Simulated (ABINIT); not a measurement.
# Au (Gold): phonons and their coupling to the electrons, part 3 of 5

Wanted: the coupling constant λ of Au (Gold) at ambient pressure.

ABINIT 10.8.3; DFT PBE, scalar-relativistic, plane waves, PseudoDojo norm-conserving pseudopotentials.

So far. Step 3 (Relaxation): The volume changes by +6.4 % in this run and stands +6.4 % from the first cell. Step 4 (Ground state): The cell stands at -1.6 GPa: the relaxation ran with a smoothed and higher cutoff, and the difference is a stress of the finite basis. The relaxed cell has a = 4.155 Å (conventional setting).

The database entry behind the starting cell differs from later determinations by our own check (0.1 to 0.3 % short, probably kX units), so it need not match the best structure at ambient conditions.

### 7. Dispersion

anaddb transforms the dynamical matrices to force constants and back along the path; points of the mesh come back as solved, but for the sum rule and, in polar crystals, the LO-TO term at Γ; the rest is interpolation.

Input file anaddb.abi:

```
ddb_filepath "all_DDB"
output_file "anaddb.abo"
outdata_prefix "anaddb"
ifcflag 1
ngqpt 4 4 4
nqshft 1
q1shft 0.0 0.0 0.0
asr 1
chneut 0
dipdip 0
dipquad 0
quadquad 0
enunit 0
eivec 0
nph1l 62
qph1l 
    0.0 0.0 0.0 1.0
    0.05 0.0 0.05 1.0
    0.1 0.0 0.1 1.0
    0.15 0.0 0.15 1.0
    0.2 0.0 0.2 1.0
    0.25 0.0 0.25 1.0
    0.3 0.0 0.3 1.0
    0.35 0.0 0.35 1.0
    0.4 0.0 0.4 1.0
    0.45 0.0 0.45 1.0
    0.5 0.0 0.5 1.0
    0.5125 0.025 0.5125 1.0
    0.525 0.05 0.525 1.0
    0.5375 0.075 0.5375 1.0
    0.55 0.1 0.55 1.0
    0.5625 0.125 0.5625 1.0
    0.575 0.15 0.575 1.0
    0.5875 0.175 0.5875 1.0
    0.6 0.2 0.6 1.0
    0.6125 0.225 0.6125 1.0
    0.625 0.25 0.625 1.0
    0.375 0.375 0.75 1.0
    0.3375 0.3375 0.675 1.0
    0.3 0.3 0.6 1.0
    0.2625 0.2625 0.525 1.0
    0.225 0.225 0.45 1.0
    0.1875 0.1875 0.375 1.0
    0.15 0.15 0.3 1.0
    0.1125 0.1125 0.225 1.0
    0.075 0.075 0.15 1.0
    0.0375 0.0375 0.075 1.0
    0.0 0.0 0.0 1.0
    0.05 0.05 0.05 1.0
    0.1 0.1 0.1 1.0
    0.15 0.15 0.15 1.0
    0.2 0.2 0.2 1.0
    0.25 0.25 0.25 1.0
    0.3 0.3 0.3 1.0
    0.35 0.35 0.35 1.0
    0.4 0.4 0.4 1.0
    0.45 0.45 0.45 1.0
    0.5 0.5 0.5 1.0
    0.5 0.475 0.525 1.0
    0.5 0.45 0.55 1.0
    0.5 0.425 0.575 1.0
    0.5 0.4 0.6 1.0
    0.5 0.375 0.625 1.0
    0.5 0.35 0.65 1.0
    0.5 0.325 0.675 1.0
    0.5 0.3 0.7 1.0
    0.5 0.275 0.725 1.0
    0.5 0.25 0.75 1.0
    0.5 0.225 0.725 1.0
    0.5 0.2 0.7 1.0
    0.5 0.175 0.675 1.0
    0.5 0.15 0.65 1.0
    0.5 0.125 0.625 1.0
    0.5 0.1 0.6 1.0
    0.5 0.075 0.575 1.0
    0.5 0.05 0.55 1.0
    0.5 0.025 0.525 1.0
    0.5 0.0 0.5 1.0
```

Input file mrgddb.in:

```
all_DDB
merged
8
dfpt_gammao_DDB
dfpt_qo_DS1_DDB
dfpt_qo_DS2_DDB
dfpt_qo_DS3_DDB
dfpt_qo_DS4_DDB
dfpt_qo_DS5_DDB
dfpt_qo_DS6_DDB
dfpt_qo_DS7_DDB
```

Run with:

```
$ mrgddb < mrgddb.in > mrgddb.log
$ OMP_NUM_THREADS=1 anaddb anaddb.abi > anaddb.log
```

Numbers of over 12 decimals in the logs are rounded to 6 here.

anaddb.abo, the main output file:

```text
[banners, grids, parts of the stress and lines that vanish by symmetry left out]
-outvars_anaddb: echo values of input variables ----------------------

 Flags :
[...]
Phonon wavevector (reduced coordinates) :  0.00000  0.00000  0.00000
 Phonon energies in Hartree :
[...]
Phonon frequencies in cm-1    :
-  0.000000E+00  0.000000E+00  0.000000E+00
[...]
Phonon wavevector (reduced coordinates) :  0.05000  0.00000  0.05000
 Phonon energies in Hartree :
[...]
Phonon frequencies in cm-1    :
-  8.572851E+00  8.572851E+00  2.234689E+01
[...]
Phonon wavevector (reduced coordinates) :  0.10000  0.00000  0.10000
 Phonon energies in Hartree :
[...]
Phonon frequencies in cm-1    :
-  1.795765E+01  1.795765E+01  4.414263E+01
[...]
Phonon wavevector (reduced coordinates) :  0.15000  0.00000  0.15000
 Phonon energies in Hartree :
[...]
Phonon frequencies in cm-1    :
-  2.824017E+01  2.824017E+01  6.469937E+01
[...]
Phonon wavevector (reduced coordinates) :  0.20000  0.00000  0.20000
 Phonon energies in Hartree :
[...]
Phonon frequencies in cm-1    :
-  3.881430E+01  3.881430E+01  8.323285E+01
  Phonon wavevector (reduced coordinates) :  0.25000  0.00000  0.25000
 Phonon energies in Hartree :
[...]
Phonon frequencies in cm-1    :
-  4.889092E+01  4.889092E+01  9.907212E+01
  Phonon wavevector (reduced coordinates) :  0.30000  0.00000  0.30000
 Phonon energies in Hartree :
[...]
Phonon frequencies in cm-1    :
-  5.789375E+01  5.789375E+01  1.118625E+02
  Phonon wavevector (reduced coordinates) :  0.35000  0.00000  0.35000
 Phonon energies in Hartree :
[...]
Phonon frequencies in cm-1    :
-  6.549540E+01  6.549540E+01  1.215903E+02
  Phonon wavevector (reduced coordinates) :  0.40000  0.00000  0.40000
 Phonon energies in Hartree :
[...]
Phonon frequencies in cm-1    :
-  7.140863E+01  7.140863E+01  1.284186E+02
  Phonon wavevector (reduced coordinates) :  0.45000  0.00000  0.45000
 Phonon energies in Hartree :
[...]
Phonon frequencies in cm-1    :
-  7.523638E+01  7.523638E+01  1.324886E+02
  Phonon wavevector (reduced coordinates) :  0.50000  0.00000  0.50000
 Phonon energies in Hartree :
[...]
Phonon frequencies in cm-1    :
-  7.657124E+01  7.657124E+01  1.338452E+02
  Phonon wavevector (reduced coordinates) :  0.51250  0.02500  0.51250
 Phonon energies in Hartree :
[...]
Phonon frequencies in cm-1    :
-  7.646796E+01  7.675962E+01  1.336523E+02
  Phonon wavevector (reduced coordinates) :  0.52500  0.05000  0.52500
 Phonon energies in Hartree :
[...]
Phonon frequencies in cm-1    :
-  7.616005E+01  7.732632E+01  1.330760E+02
  Phonon wavevector (reduced coordinates) :  0.53750  0.07500  0.53750
 Phonon energies in Hartree :
[...]
Phonon frequencies in cm-1    :
-  7.565324E+01  7.827492E+01  1.321230E+02
[...]
Phonon wavevector (reduced coordinates) :  0.50000  0.17500  0.67500
 Phonon energies in Hartree :
[...]
Phonon frequencies in cm-1    :
-  7.335320E+01  9.099532E+01  1.173557E+02
  Phonon wavevector (reduced coordinates) :  0.50000  0.15000  0.65000
 Phonon energies in Hartree :
[...]
Phonon frequencies in cm-1    :
-  7.383621E+01  8.724143E+01  1.213141E+02
  Phonon wavevector (reduced coordinates) :  0.50000  0.12500  0.62500
 Phonon energies in Hartree :
[...]
Phonon frequencies in cm-1    :
-  7.441350E+01  8.397942E+01  1.248790E+02
  Phonon wavevector (reduced coordinates) :  0.50000  0.10000  0.60000
 Phonon energies in Hartree :
[...]
Phonon frequencies in cm-1    :
-  7.503383E+01  8.128536E+01  1.279585E+02
  Phonon wavevector (reduced coordinates) :  0.50000  0.07500  0.57500
 Phonon energies in Hartree :
[...]
Phonon frequencies in cm-1    :
-  7.562951E+01  7.919940E+01  1.304649E+02
  Phonon wavevector (reduced coordinates) :  0.50000  0.05000  0.55000
 Phonon energies in Hartree :
[...]
Phonon frequencies in cm-1    :
-  7.612602E+01  7.772851E+01  1.323199E+02
  Phonon wavevector (reduced coordinates) :  0.50000  0.02500  0.52500
 Phonon energies in Hartree :
[...]
Phonon frequencies in cm-1    :
-  7.645570E+01  7.685856E+01  1.334603E+02
  Phonon wavevector (reduced coordinates) :  0.50000  0.00000  0.50000
 Phonon energies in Hartree :
[...]
Phonon frequencies in cm-1    :
-  7.657124E+01  7.657124E+01  1.338452E+02
-
```

Wall time 0.53 s (1 thread of Arm Neoverse V1, shared host).

This step gave:

```
lowest frequency on the path : 0 cm⁻¹
```

Anaddb. Phonon branches along the path, in cm⁻¹:

| point | branch 1 | branch 2 | branch 3 |
| --- | --- | --- | --- |
| Γ | 0 | 0 | 0 |
| X | 77 | 77 | 134 |
| U | 68 | 95 | 116 |
| jump to K | 68 | 95 | 116 |
| Γ | 0 | 0 | 0 |
| L | 54 | 54 | 139 |
| W | 73 | 104 | 104 |
| X | 77 | 77 | 134 |

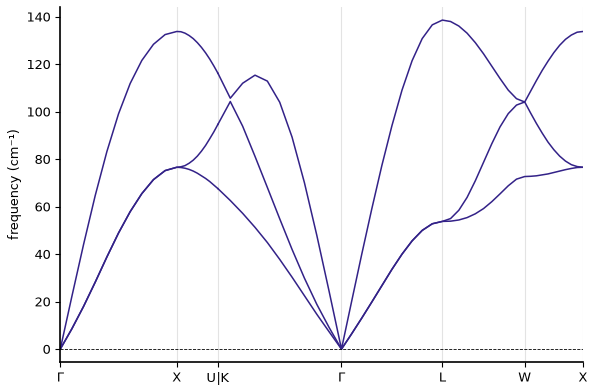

Phonon branches along the path.

All branches are real along the path.

### 8. Density of states

Sums over the zone need many more wavevectors than were solved, so the interpolation is sampled on a dense mesh.

Input file anaddb.abi:

```
ddb_filepath "all_DDB"
output_file "anaddb.abo"
outdata_prefix "anaddb"
ifcflag 1
ngqpt 4 4 4
nqshft 1
q1shft 0.0 0.0 0.0
asr 1
chneut 0
dipdip 0
dipquad 0
quadquad 0
prtdos 2
ng2qpt 19 19 19
dosdeltae 4.5563e-06
ntemper 11
temperinc 100.0
tempermin 0.0
```

Run with:

```
$ OMP_NUM_THREADS=1 anaddb anaddb.abi > anaddb.log
```

anaddb.abo, the main output file:

```text
[banners, grids, parts of the stress and lines that vanish by symmetry left out]
-outvars_anaddb: echo values of input variables ----------------------

 Flags :
     ifcflag         1
 Miscellaneous information :
         asr         1
      chneut         0
 Interatomic Force Constants Inputs :
      dipdip         0
     dipquad         0
    quadquad         0
      ifcana         0
      ifcout         0
 Description of grid 1 :
        brav         1
       ngqpt         4         4         4
      nqshft         1
      q1shft
                     0.00000000E+00  0.00000000E+00  0.00000000E+00
 Phonon DOS information :
   dosdeltae  4.55630000E-06
    dossmear  4.55633525E-06
 Description of grid 2 (Fourier interp. or BZ sampling):
      ng2qpt        19        19        19
      ngrids         4
      q2shft         0.00000000E+00  0.00000000E+00  0.00000000E+00

================================================================================

 read the DDB information and perform some checks

  ==== Info on the Cryst% object ====
 Real(R)+Recip(G) space primitive vectors, cartesian coordinates (Bohr,Bohr^-1):
 R(1)=  0.0000000  3.9261864  3.9261864  G(1)= -0.1273500  0.1273500  0.1273500
 R(2)=  3.9261864  0.0000000  3.9261864  G(2)=  0.1273500 -0.1273500  0.1273500
 R(3)=  3.9261864  3.9261864  0.0000000  G(3)=  0.1273500  0.1273500 -0.1273500
 Unit cell volume ucvol=  1.2104386E+02 bohr^3
 Angles (23,13,12)=  6.00000000E+01  6.00000000E+01  6.00000000E+01 degrees
 Time-reversal symmetry is present
 Reduced atomic positions [iatom, xred, symbol]:
    1)    0.0000000  0.0000000  0.0000000  Au

 DDB file with 8 blocks has been read.

================================================================================

 Calculation of the interatomic forces

       Homogeneous q point set in the B.Z.
 Grid q points  :       64
  1)   0.00000000E+00  0.00000000E+00  0.00000000E+00
  2)   2.50000000E-01  0.00000000E+00  0.00000000E+00
  3)   5.00000000E-01  0.00000000E+00  0.00000000E+00
  4)  -2.50000000E-01  0.00000000E+00  0.00000000E+00
  5)   0.00000000E+00  2.50000000E-01  0.00000000E+00
  6)   2.50000000E-01  2.50000000E-01  0.00000000E+00
  7)   5.00000000E-01  2.50000000E-01  0.00000000E+00
  8)  -2.50000000E-01  2.50000000E-01  0.00000000E+00
  9)   0.00000000E+00  5.00000000E-01  0.00000000E+00
 10)   2.50000000E-01  5.00000000E-01  0.00000000E+00
 11)   5.00000000E-01  5.00000000E-01  0.00000000E+00
 12)  -2.50000000E-01  5.00000000E-01  0.00000000E+00
 13)   0.00000000E+00 -2.50000000E-01  0.00000000E+00
 14)   2.50000000E-01 -2.50000000E-01  0.00000000E+00
[...]
58)   2.50000000E-01  5.00000000E-01 -2.50000000E-01
 59)   5.00000000E-01  5.00000000E-01 -2.50000000E-01
 60)  -2.50000000E-01  5.00000000E-01 -2.50000000E-01
 61)   0.00000000E+00 -2.50000000E-01 -2.50000000E-01
 62)   2.50000000E-01 -2.50000000E-01 -2.50000000E-01
 63)   5.00000000E-01 -2.50000000E-01 -2.50000000E-01
 64)  -2.50000000E-01 -2.50000000E-01 -2.50000000E-01

 The interatomic forces have been obtained

================================================================================

 Calculation of phonon density of states

 Average speed of sound partial sums:     0.7307571012E-03 (at units)
-                                   =           1.5987 [km/s]

 Debye frequency from partial sums:     0.5758054762E-03 (Ha)
-                                 =     0.3788618033E+01 (THz)
-Debye temperature from partial sums:     0.1818249885E+03 (K)

 Average speed of sound:     0.5964137234E-03 (at units)
-                      =           1.3048 [km/s]

 Debye frequency from DOS:     0.4699486155E-03 (Ha)
-                        =     0.3092113349E+01 (THz)
-Debye temperature from DOS:     0.1483980357E+03 (K)

-
```

It took 0.62 s on 1 thread.

Numbers from this step:

* share of modes beyond 3i cm⁻¹ on the dense interpolated mesh: 0
* zero-point energy per atom: 14.75 meV
* heat capacity at 300 K: 24.60 J/(mol atoms K)
* vibrational entropy at 300 K: 51.29 J/(mol atoms K)

The phonon density of states has structure finer than the step of the table below, so its rows give means over 10 cm⁻¹, whole bins alone (the curve runs from -30 to 169 cm⁻¹). Peaks (cm⁻¹: height): 54.0: 0.0579, 122.0: 0.0532.

Tetrahedra. Table of phonon density of states by wavenumber; means over each step:

| wavenumber (cm⁻¹) | phonon density of states (1/cm⁻¹/cell) |
| --- | --- |
| -10 | 0 |
| 0 | 2.4e-5 |
| 10 | 0.00118 |
| 20 | 0.00438 |
| 30 | 0.00925 |
| 40 | 0.0172 |
| 50 | 0.0363 |
| 60 | 0.0506 |
| 70 | 0.0423 |
| 80 | 0.0238 |
| 90 | 0.0191 |
| 100 | 0.0111 |
| 110 | 0.0195 |
| 120 | 0.0468 |
| 130 | 0.0174 |
| 140 | 0.00101 |
| 150 | 0 |

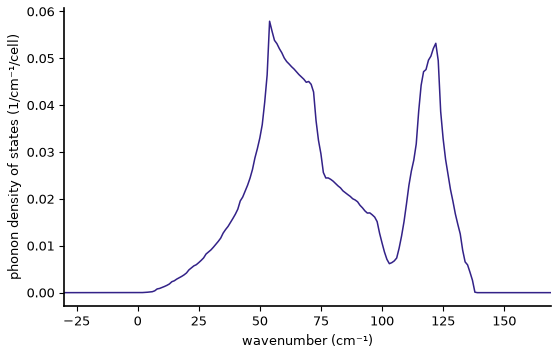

Phonon density of states against wavenumber.

Harmonic thermodynamic functions per atom, summed over the density of states scaled to three modes an atom; melting is ignored. Thermodynamic functions:

| T (K) | F_vib (meV/atom) | S (J/mol-atom/K) | C_V (J/mol-atom/K) |
| --- | --- | --- | --- |
| 0 | 14.75 | 0 | 0 |
| 50 | 12.6 | 11.55 | 16.4 |
| 100 | 2.84 | 25.19 | 22.16 |
| 200 | -32.5 | 41.39 | 24.19 |
| 300 | -80.86 | 51.29 | 24.6 |
| 400 | -137.9 | 58.39 | 24.75 |
| 500 | -201.4 | 63.93 | 24.82 |
| 600 | -270 | 68.45 | 24.86 |
| 700 | -343 | 72.29 | 24.88 |
| 800 | -419.7 | 75.61 | 24.89 |
| 900 | -499.6 | 78.54 | 24.91 |
| 1000 | -582.4 | 81.17 | 24.91 |

At 300 K the heat capacity has reached 99 % of the Dulong-Petit value.

### 9. Levels on a dense mesh

The coupling is a sum over pairs of states at the Fermi level and needs a much denser mesh than the density does.

Input file nscf.abi:

```
# bands on a dense mesh
iscf -2
getden_filepath "gso_DEN"
tolwfr 1.0d-16
nbdbuf 2
prtwf 1

# basis, mesh and filling
ecut 32.0
ngkpt 36 36 36
nshiftk 1
shiftk 0.0 0.0 0.0
istwfk *1
occopt 7
tsmear 0.01
nband 16
nstep 100
diemac 1000000.0
prtebands 0
prtgsr 0

# cell and atoms
acell 3*1.0 Angstrom
rprim 
    0.0 2.07764838 2.07764838
    2.07764838 0.0 2.07764838
    2.07764838 2.07764838 0.0
ntypat 1
znucl 79
natom 1
typat 1
xred 
    0.0 0.0 0.0
pp_dirpath "./pseudo"
pseudos "Au.upf"
```

Run with:

```
$ OMP_NUM_THREADS=1 mpirun -n 4 abinit nscf.abi > nscf.log
```

nscf.abo, the main output file:

```text
[banners, grids, parts of the stress and lines that vanish by symmetry left out]
- input  file    -> nscf.abi
- output file    -> nscf.abo
- root for input  files -> nscfi
[...]
Symmetries : space group Fm -3 m (#225); Bravais cF (face-center cubic)
[...]
mpw =        1063          nfft =       27000          nkpt =        1240
[...]
== DATASET  1 ==================================================================
[...]
cutoff_energies: {ecut:  32.0, pawecutdg:  -1.0, }
[...]
-outvars: echo values of variables after computation
            acell      1.8897261259E+00  1.8897261259E+00  1.8897261259E+00 Bohr
================================================================================
```

Run time: 1.9 min. Hardware: 4 MPI ranks.

(Continued in part 4 of 5.)

[Host names and launcher messages were left out of these logs when they were recorded.]

[Logs are printed without paths, hosts, clocks, repeated set-up lines and the standing remarks that a program may print on its own settings, such as how far it seeks lower states.]

[Hosts, paths, dates, database ids (printed as entryN), source tags and the programs' standing remarks are cut or masked in the printed files.]
